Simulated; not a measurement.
# SiC (F-43m): Mg_i (void), q = +1, part 2 of 2

How does the lattice of SiC (F-43m) respond to Mg_i (void) at charge +1, and which states lie at the filling edge? The model is a cell of 54 host atoms with 1 Mg put in.

Plane-wave PAW DFT, r2SCAN; relaxation and single points of a defect supercell at fixed charge in a uniform background.

So far: Set-up; Relaxation, r2SCAN.

**3. Single point**

Level of this step: plane-wave PAW DFT, r2SCAN; single point of a charged defect supercell on the structure relaxed with r2SCAN; PAW set soft_1.

This run also reports how far each state near the gap is spread, and the spin density at the nuclei.

Input file qp1_M1.point/input.yaml:

```yaml
crystal:
  checkpoint: "../qp1_M1.relax.run"
  host: checkpoint
total_charge: 1
basis:
  ecutwfc: 500
  xc_grid: 2
hamiltonian:
  xc: r2scan
  pseudopotentials: { kind: paw, paw: { folder: soft_1 } }
kpoints:
  mp_grid: { grid: [2, 2, 2], shift: [0.5, 0.5, 0.5] }
magnetization:
  spin_polarized: true
  initial_magnetization: 1
  spin_locking: { lock_magnetization: hard }
scf:
  occupations: { method: fixed }
  max_iter: 80
output:
  forces: true
  eigenvalues: true
  charged_corrections:
    epsilon: 7.06
    static_epsilon: 10.43
    defect_position: [0.25, 0.25, 0.916667]
  eigenstates: { localisation: true }
  populations: true
  efg: {}
checkpoint:
  read: "../qp1_M1.relax.run"
  write: "../qp1_M1.point.run"
  compress: false
  write_wavefunctions: false
  write_every: 100000
```

The run is started by

```bash
dft run input.yaml --threads 4 --pin off --max-ram 7536MiB --backend cpu --events-out ev --progress --plain --runs-dir out
```

Numbers of over 12 decimals in the logs are rounded to 6 here.

What it wrote:

```text
[...]
crystal.checkpoint: the structure is that of <dir>, a `relax` run, at its step 5: its result, under r2scan at a charge of 1 e; 55 atoms read, 0 with a starting moment; crystal.structure_sha256 for this input is
[...]
Crystal: 55 atoms, lattice volume = 558.142 Å³
Basis set: ecut = 500 eV, 14163 PW (Γ), exchange–correlation on 144×144×144 points (8 copies of the dense FFT grid, shifted against one another)
Bands: 168, of which v1, the nominal top of the filled ones, is band 113 counted from 1 (112 counted from 0)
Symmetry: 1 space group operations
[...]
k-points: 4 of 8 (time reversal used)
[...]
Stability of the state it starts from, as read at its close in the collinear treatment: not read, because the mixer in use, unlike msr1, does not test its closes by its own steps (another_mixer); its run was given moments
Starting moments: Σ|m| = 1 μB on 55 of 55 sites; this step starts from the density that it was given
[...]
SCF iter   1: F=—  HF=-25995.520130 eV  |F-HF|=—  |Δ(HF+E_count)|=         —  Δρ=4.47e-7 (↑4.35e-7 ↓4.47e-7)  dr2=3.06e-9  dr2_τ=1.60e-11  dr2_m=1.43e-11  M=1.000 μB ∫|m|=1.036 μB  β_m=1.20  ethr=4.31e-12  ⟨swp⟩=3.4  Hψ=3161  notcnv=0
[...]
SCF iter   2: F=-25995.520130 eV  HF=-25995.520130 eV  |F-HF|=1.12e-9  |Δ(HF+E_count)|=  9.53e-10  Δρ=3.33e-7 (↑3.33e-7 ↓3.32e-7)  dr2=1.76e-9  dr2_τ=8.99e-12  dr2_m=9.86e-13  M=1.000 μB ∫|m|=1.036 μB  ethr=1.36e-12  ⟨swp⟩=2.0  Hψ=1832  notcnv=0
SCF 1 converged in 2 iterations: F = -25995.520130 eV  dr2 = 1.76e-9
[...]
this state was not tested for a lower state beside it, because the mixer in use, unlike msr1, does not test its closes by its own steps (another_mixer; see scf.mixing.algorithm and scf.lower_state_search)
SCF converged after 2 iterations
Magnetization: 1.0000 μB (113.0000 up, 112.0000 down)
Absolute magnetization: 1.0405 μB (∫|ρ↑−ρ↓|, with the PAW one-centre terms)
[...]
Per-site moments (μB) at R_I (Å): [(0.00393012, 0.774587), (0.00238762, 0.784287), (0.0042316, 0.775232), [... 52 left out ...]
Free energy (F): -25995.520130 eV
[...]
Internal energy: -25995.520130 eV  (E = F + TS)
E sigma→0 (E₀):  -25995.520130 eV
Fermi energy:    12.014946 (↑ 12.201585, ↓ 9.561874) eV
[...]
--- Forces (eV/Å), atoms counted from 1 ---
  atom   1  Si     0.00277218     0.00190463    -0.00259422
  atom   2  C      0.00167500     0.00222600    -0.00314970
  [... 4 atoms left out ...]
  atom   7  Si     0.00970046     0.00416963     0.00638767
  atom   8  C     -0.00364732    -0.00174898    -0.00084769
  [... 3 atoms left out ...]
  atom  12  C     -0.00008984    -0.00345288     0.00534634
  [... 6 atoms left out ...]
  atom  19  Si    -0.00550243     0.00000976     0.00177501
  atom  20  C     -0.00137794    -0.00320816     0.00065449
  [... 3 atoms left out ...]
  atom  24  C     -0.00202082     0.00430948     0.00352886
  atom  25  Si    -0.00132499    -0.00336801    -0.00402372
  [... 3 atoms left out ...]
  atom  29  Si     0.00033368    -0.00625358     0.00067532
  [... 25 atoms left out ...]
  atom  55  Mg     0.00254575    -0.00251636    -0.00643413
  max |Σ_I F_I| component: 3.98e-3 eV/Å
--- PAW observables at the nuclei: V_zz in 10²¹ V/m², potentials from the cell's mean, atoms counted from 1 ---
  [... 2 lines on atoms farther from the defect left out ...]
  atom   2  C  V_zz =    +1.119999   η = 0.2805   by run symmetry: allowed
            electrostatic potential = -418.346016 V   contact ρ = 865.667630 e/Å³   contact ρ_s (e/Å³): all electrons +0.168016, valence +0.156254
  [... 8 lines on atoms farther from the defect left out ...]
  atom   7  Si V_zz =    -6.763816   η = 0.0308   by run symmetry: allowed
[...]
atom   8  C  V_zz =    +1.147034   η = 0.3086   by run symmetry: allowed
[...]
atom  12  C  V_zz =    +1.122479   η = 0.2806   by run symmetry: allowed
[...]
atom  19  Si V_zz =    -6.762818   η = 0.0284   by run symmetry: allowed
[...]
atom  20  C  V_zz =    +1.146665   η = 0.3078   by run symmetry: allowed
[...]
atom  24  C  V_zz =    +1.123620   η = 0.2816   by run symmetry: allowed
[...]
atom  25  Si V_zz =    -6.671411   η = 0.0014   by run symmetry: allowed
[...]
atom  29  Si V_zz =    -6.765756   η = 0.0304   by run symmetry: allowed
[...]
atom  55  Mg V_zz =    +0.019693   η = 0.4047   by run symmetry: allowed
[...]
--- Charged-cell corrections in eV (Makov–Payne, q = +1.000 e, ε = 7.060 of the electrons, 10.430 with the ions) ---
[...]
E_corr1          = +0.357746  (monopole, q²α_M/2εL)
  F Makov-Payne    = n/a  (the rows are of the electrons' constant alone; dft place-levels tells what screens the charge)
[...]
--- Band table (eV; the first three rows and the last of 8) ---
[...]
[... further k-points left out ...]
--- Löwdin populations: 55 sites ---
  site symbol       q [e]    m [muB]
     0     Si      2.9503     0.0217
     1      C      5.0142     0.0085
  [... 4 atoms left out ...]
     6     Si      3.0863     0.0415
     7      C      5.0131     0.0069
  [... 3 atoms left out ...]
    11      C      5.0143     0.0087
  [... 6 atoms left out ...]
    18     Si      3.0863     0.0417
    19      C      5.0130     0.0067
  [... 3 atoms left out ...]
    23      C      5.0145     0.0089
    24     Si      3.0832     0.0363
  [... 3 atoms left out ...]
    28     Si      3.0865     0.0417
  [... 25 atoms left out ...]
    54     Mg      8.2515     0.0050
  spilling = 0.010625 (of n_electrons = 225.000000)
```

Wall time 58 s (4 threads of Arm Neoverse V1, shared host); peak memory 2.8 GiB; 3.7 min of CPU time.

From eigenstates.tsv, first k-point; energies on the run's zero. The participation number counts the atoms that a state is spread over, of 55; bands count from 0.

```tsv
spin	band	energy (eV)	occupation	participation	largest share on	share
down	106	8.819	1.00	35.9	C22	0.04
down	107	8.931	1.00	35.8	C6	0.06
down	108	9.011	1.00	40.8	C6	0.04
down	109	9.011	1.00	40.8	C6	0.04
down	110	9.562	1.00	37.6	C4	0.05
down	111	9.562	1.00	37.6	C42	0.04
down	112	12.351	0.00	47.1	Si19	0.04
down	113	12.372	0.00	47.4	Si7	0.04
down	114	12.604	0.00	49.4	Si31	0.03
down	115	13.081	0.00	41.6	Si7	0.05
down	116	13.114	0.00	43.4	Si19	0.04
up	107	8.914	1.00	35.6	C6	0.06
up	108	9.003	1.00	40.9	C6	0.04
up	109	9.003	1.00	40.8	C6	0.04
up	110	9.553	1.00	37.6	C4	0.05
up	111	9.553	1.00	37.6	C18	0.04
up	112	12.202	1.00	46.6	Si19	0.04
up	113	12.267	0.00	46.9	Si7	0.04
up	114	12.508	0.00	49.3	Si31	0.03
up	115	12.947	0.00	40.5	Si7	0.05
up	116	13.027	0.00	43.0	Si19	0.04
up	117	13.177	0.00	50.8	Si25	0.03
```

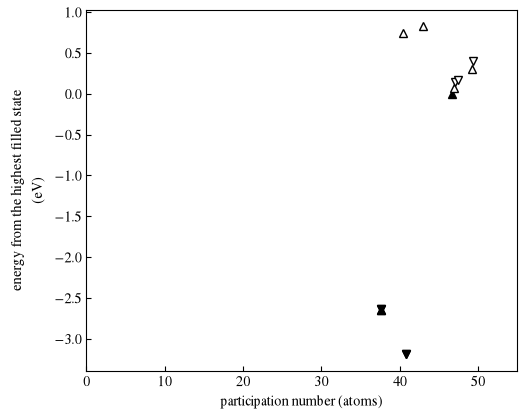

States next to the filling edge at the first k-point: energy against spread. Filled marks are occupied, open marks empty; triangles up and down are the spins.

Löwdin populations of the atoms near the centre, and their excess over far atoms of the same element, which can also hold differences between inequivalent host sites (the log counts sites from 0):

```tsv
atom	distance from the centre (Å)	electrons	excess
Mg55	0.01	8.251	-
Si19	2.13	3.086	0.160
Si7	2.13	3.086	0.160
Si29	2.13	3.087	0.160
Si25	2.14	3.083	0.157
C2	2.17	5.014	0.046
C24	2.17	5.015	0.046
C12	2.17	5.014	0.046
```

The atoms' spheres hold 0.16 of the 1 μB, none over 0.01 μB.

Contact couplings A = (2/3) μ0 ge μB gN μN ρs / (2S h), for each element's most abundant magnetic isotope:

```tsv
atom	isotope	distance from the centre (Å)	contact spin density (e/Å³)	A (MHz)
C22	13C	4.87	0.175	29.2
C14	13C	4.87	0.175	29.2
C48	13C	4.87	0.175	29.1
C24	13C	2.17	0.172	28.6
C12	13C	2.17	0.170	28.3
C2	13C	2.17	0.168	28.0
C8	13C	2.18	0.150	25.0
C20	13C	2.17	0.148	24.7
C30	13C	2.18	0.147	24.5
C44	13C	3.88	0.146	24.4
```

From the caveats of place-levels on the r2SCAN run of this state at a 2×2×2 shifted mesh, each cut to its opening words:

- charge +1 (1 μB): it parts from the run at its places by a charge that spreads by about 2.9 Å along one vector (1.3 Å or more is wide), by its potential at epsilon 7.06, taken [...]
- charge +1 (1 μB): its alignment with the host at atomic sites is doubtful: the mean over the far sites moves by -0.2134 eV from their farther parts to their nearer, more than [...]
- charge +1 (1 μB): flagged: stability check not made

**4. Outcome**

```json
{"charge": "+1", "total moment": "1.00 μB, locked in the input", "energy gained in the first finished relaxation of this state as set up": "7.24 eV, from the start as set up", "largest displacement from the places given at the start": "0.25 Å", "neighbours of Mg55": "Si 2.13, Si 2.13, Si 2.13, Si 2.13, C 2.17, C 2.17, C 2.17, C 2.17, C 2.17, C 2.17 Å", "states at the filling edge": "highest filled above lowest empty"}
```

**Reading.** At charge +1 the cell relaxes by 7.24 eV from its start (a figure that depends in part on that start) in its first finished relaxation; after the last one (r2SCAN) atoms stand up to 0.25 Å from the places given at the start. place-levels (r2SCAN) holds charge +1 at 1 μB, and puts (+2/+1) at 1.61 eV and (+1/0) at 1.77 eV (with band filling) above the valence top, with a gap of 1.71 eV. The energy fell by 7.239 eV from the randomly displaced start; against the sites as typed, Si29 ends farthest off, by 0.25 Å, once the mean shift is taken out. Against a neutral run at the same places, place-levels reads the difference in charge as wide (2.87 Å where it is widest against the cell, wide from 1.31 Å); the carrier so read can be that of either run. Under r2SCAN at a 2×2×2 shifted mesh, the highest filled level lies above the lowest empty one, over k-points or spin channels, which fixed occupations don't describe. Under r2SCAN the spin or a carrier reads as spread out; as far as it is, those hyperfine couplings shrink as the cell grows and aren't those of a centre alone. Limits: r2SCAN makes the gap too small and tends to spread out bound carriers.

[Logs are printed without paths, hosts, clocks, repeated set-up lines and the standing remarks that a program may print on its own settings, such as how far it seeks lower states.]

[Hosts, paths, dates, database ids (printed as entryN), source tags and the programs' standing remarks are cut or masked in the printed files.]

[A defect's name tells the site on which it was built; relaxed atoms can leave that site.]

[For some hosts the program warned that the k-mesh of the response run may be too coarse for force constants and the static dielectric constant; such warnings are not shown here.]
